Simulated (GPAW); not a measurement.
# K2Se (Fm-3m): G0W0 with GPAW, start to end, part 2 of 2

Aim: the G0W0 gap of K2Se (Fm-3m) on LDA, step by step.

GPAW 26.7.0; LDA and many-body steps on it, plane waves. Known limits of the many-body steps: not at the basis limit; no spin-orbit coupling; coarse k mesh.

So far. Step 2 (Ground state): The gap is indirect, with the least direct gap 0.14 eV higher. Step 3 (Empty states on the mesh, 2×2×2 mesh, 144 bands): On this mesh the gap is 1.903 eV.

## (4) Screening and self-energy, 2×2×2 mesh, 134 bands, screening to 65 eV

G0W0 replaces the xc potential by the self-energy, built once from these orbitals. Only a window of levels is corrected, while the sums run over the empty bands that the input names.

This step: G0W0 on LDA, plane waves, PAW.

run.py

```python
import json
import numpy as np
from gpaw.mpi import world
from gpaw.response.g0w0 import G0W0

gw = G0W0('full.gpw',
    filename='gw',
    kpts=[0, 1],
    bands=(10, 14),
    ecut=65,
    nbands=134,
    integrate_gamma='WS',
    ppa=True)
gw.calculate()
res = {mode: {k: v for k, v in r.items() if k != 'sigma_eskwn'}
       for mode, r in gw.all_results.items()}

if world.rank == 0:
    with open('result.json', 'w') as f:
        json.dump(res, f, default=lambda x: x.tolist())
```

On the command line:

```bash
$ mpirun -n 4 gpaw python run.py
```

Numbers of over 12 decimals in the logs are rounded to 6 here.

What it wrote:

```text
Using integrator: PointIntegrator
FrequencyGridDescriptor(from 0.000+0.000j to 0.000+27.211j eV, 2 points)
Nonperiodic BCs:  [False False False]
Using integrator: PointIntegrator
FrequencyGridDescriptor(from 0.000+0.000j to 0.000+27.211j eV, 2 points)
Nonperiodic BCs:  [False False False]
  ___  _ _ _
 |   || | | |
 | | || | | |
 |__ ||_____|
 |___|

BZ k-points: Symmetries present (total): 48

  [... matrices ...]
8 k-points: 2 x 2 x 2 Monkhorst-Pack grid + [1/4,1/4,1/4]
3 k-points in the irreducible part of the Brillouin zone
       k-points in crystal coordinates                weights
   0:     0.00000000    0.00000000    0.00000000          1/8
   1:     0.50000000    0.50000000    0.00000000          3/8
   2:     0.50000000    0.50000000    0.50000000          4/8

Distributing spins, k-points and bands (1 x 2 x 4) over 4 processes
Number of blocks: 1

Quasi particle states:
k-points (IBZ indices): [0, 1]
Band range: (10, 14)
  [... matrices ...]
Computational parameters:
Plane wave cut-off: 65 eV
Number of bands: 134
Coulomb cutoff: None
Broadening: 0.1 eV

fxc modes: GW
Kernel: RPA
Using Godby-Needs plasmon-pole approximation:
  Fitting energy: i*E0, E0 = 1.000 Hartree
Summing all q:

Calculating screened Coulomb potential
No Coulomb truncation
FrequencyGridDescriptor(from 0.000+0.000j to 0.000+27.211j eV, 2 points)
Removing empty qpoint cache files...

Calculating chi0 body with:
    Ground state adapter containing:
    Number of spins: 1
    Number of kpoints: 8
    Number of irreducible kpoints: 3
    Number of completely occupied states: 12
    Number of partially occupied states: 12
    Occupied states memory: 3.604065 M / cpu

    Linear response parametrization:
    q_c: [0.0, 0.0, 0.0]
    Number of frequency points: 2
    Planewave cutoff: 65.0
    Number of bands: 134
    Number of planewaves: 137
    Broadening (eta): 1e-06
    comm.size: 4
    kncomm.size: 4
    blockcomm.size: 1

    Memory estimate of potentially large arrays:
        chi0_wGG: 0.572784 M / cpu
Integrating chi0 body.

Symmetries of q_c:
    Direct symmetries (Uq -> q): 48
    Indirect symmetries (TUq -> q): 0
In total 48 allowed symmetries.

  [... matrices ...]
3 groups of equivalent kpoints. 62.5% reduction.

Integral kind: response function
Integrating chi0 head and wings.

Symmetries of q_c:
    Direct symmetries (Uq -> q): 48
    Indirect symmetries (TUq -> q): 0
In total 48 allowed symmetries.

  [... matrices ...]
3 groups of equivalent kpoints. 62.5% reduction.

Integral kind: response function wings

Calculating chi0 body with:
    Ground state adapter containing:
    Number of spins: 1
    Number of kpoints: 8
    Number of irreducible kpoints: 3
    Number of completely occupied states: 12
    Number of partially occupied states: 12
    Occupied states memory: 3.604065 M / cpu

    Linear response parametrization:
[... the further q-points ...]

Results:
f:      Occupation numbers
eps:     KS-eigenvalues [eV]
vxc:     KS vxc [eV]
exx:     Exact exchange [eV]
sigma:   Self-energies [eV]
dsigma:  Self-energy derivatives
Z:       Renormalization factors
qp:      QP-energies [eV]

k-point 0 (0): (0.000, 0.000, 0.000)                GW
band       f     eps     vxc     exx   sigma  dsigma       Z      qp
                                                                   GW
  10   1.000   0.817 -13.041 -15.906   1.781  -0.257   0.796  -0.044
  11   1.000   0.817 -13.041 -15.906   1.781  -0.257   0.796  -0.044
  12   0.000   2.858  -7.664  -3.836  -3.023  -0.196   0.836   3.531
  13   0.000   6.110  -9.349  -4.141  -3.434  -0.209   0.827   7.578

k-point 1 (1): (0.500, 0.500, 0.000)                GW
band       f     eps     vxc     exx   sigma  dsigma       Z      qp
                                                                   GW
  10   1.000   0.954 -13.523 -16.431   1.812  -0.257   0.796   0.082
  11   1.000   0.954 -13.523 -16.431   1.812  -0.257   0.796   0.083
  12   0.000   4.141  -6.537  -2.766  -3.016  -0.193   0.838   4.773
  13   0.000   5.697  -8.973  -4.133  -3.424  -0.207   0.829   6.869
```

The job ended after 6.9 s (4 MPI ranks of Intel Xeon 6975P-C (Granite Rapids), shared host; peak memory 1.2 GiB).

This step gave:

```yaml
g0w0_gap_on_the_points_computed: 3.448 eV
least_direct_g0w0_gap_on_the_computed_points: 3.575 eV
z_at_the_valence_top: 0.7955
z_at_the_conduction_bottom: 0.8360
starting_gap_on_the_mesh: 1.903 eV
k_of_the_valence_top: 0.5, 0.5, 0
k_of_the_conduction_bottom: 0, 0, 0
```

The gap on the mesh goes from 1.90 eV to 3.45 eV, a correction of +1.55 eV.

Limits: finite bands, cutoff and mesh; no spin-orbit coupling; coarse k mesh. v1 is the top filled band, c1 the lowest empty one. Levels before and after the correction, in eV, zero at the valence-band top of each column:

```
           conduction bottom  valence top
Kohn-Sham               1.90         0.00
     G0W0               3.45         0.00
```

```
                       level  energy (eV)
Kohn-Sham            Γ v2-v1       -0.137
Kohn-Sham               Γ c1        1.903
Kohn-Sham               Γ c2        5.155
Kohn-Sham  (0.5 0.5 0) v2-v1        0.000
Kohn-Sham     (0.5 0.5 0) c1        3.186
Kohn-Sham     (0.5 0.5 0) c2        4.742
     G0W0            Γ v2-v1       -0.127
     G0W0               Γ c1        3.448
     G0W0               Γ c2        7.495
     G0W0  (0.5 0.5 0) v2-v1        0.000
     G0W0     (0.5 0.5 0) c1        4.691
     G0W0     (0.5 0.5 0) c2        6.787
```

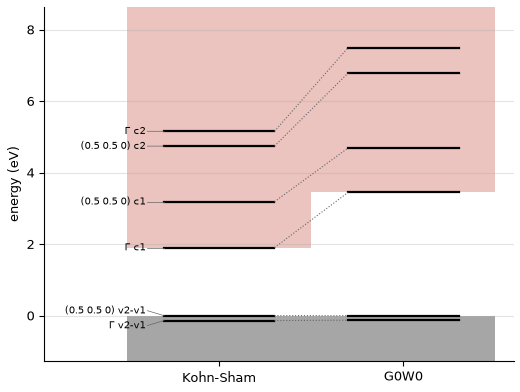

Levels before and after the correction. Shaded: valence and conduction bands.

## (5) Where the time went

Times are wall times on 4 MPI ranks of Intel Xeon 6975P-C (Granite Rapids), shared host, good to a factor of about two.

```
                     step   time  share  memory (GiB)
             ground state  6.8 s   31 %          0.69
 empty states on the mesh  8.7 s   39 %          0.69
screening and self-energy  6.9 s   31 %           1.2
```

## (6) Results

| Quantity | Value |
| --- | --- |
| LDA gap | 1.90 eV, indirect |
| G0W0 gap on the mesh | 3.45 eV |
| GW settings | 2×2×2 mesh, 134 bands, screening to 65 eV, Godby-Needs plasmon pole |
| known limits | not at the basis limit; no spin-orbit coupling; coarse k mesh |

What this shows: G0W0 moves the gap on the mesh from 1.90 eV to 3.45 eV (+1.55 eV), with Z of 0.80 and 0.84 at the edges. Only 2 of the mesh's irreducible points were corrected, so a valley elsewhere could overtake. Bands and cutoff are finite, so the gap is not at the basis limit. The miss can reach some tenths of an eV and take either sign; the mesh is an error of its own. These stock PAW sets were not made for GW; the filled d or f shell of Se lies in the frozen core, which bears on start and correction. In the G0W0 run levels were corrected at 2 k points alone, so a gap called «on the mesh» is the least over those, and an edge elsewhere would be missed. The 2×2×2 mesh is coarse for this cell, which bears on the long-range parts of exchange and screening. The many-body steps are scalar-relativistic: spin-orbit coupling is not in them.

[Paths, hosts, dates, memory and timing lines, banners, echoed tables and standing remarks are left out of the program output.]

[Logs are printed without paths, hosts, clocks, repeated set-up lines and the standing remarks that a program may print on its own settings, such as how far it seeks lower states.]

[Runs of the session that timed out or met a known fault of the program may be left out.]

[Hosts, paths, dates, database ids (printed as entryN), source tags and the programs' standing remarks are cut or masked in the printed files.]
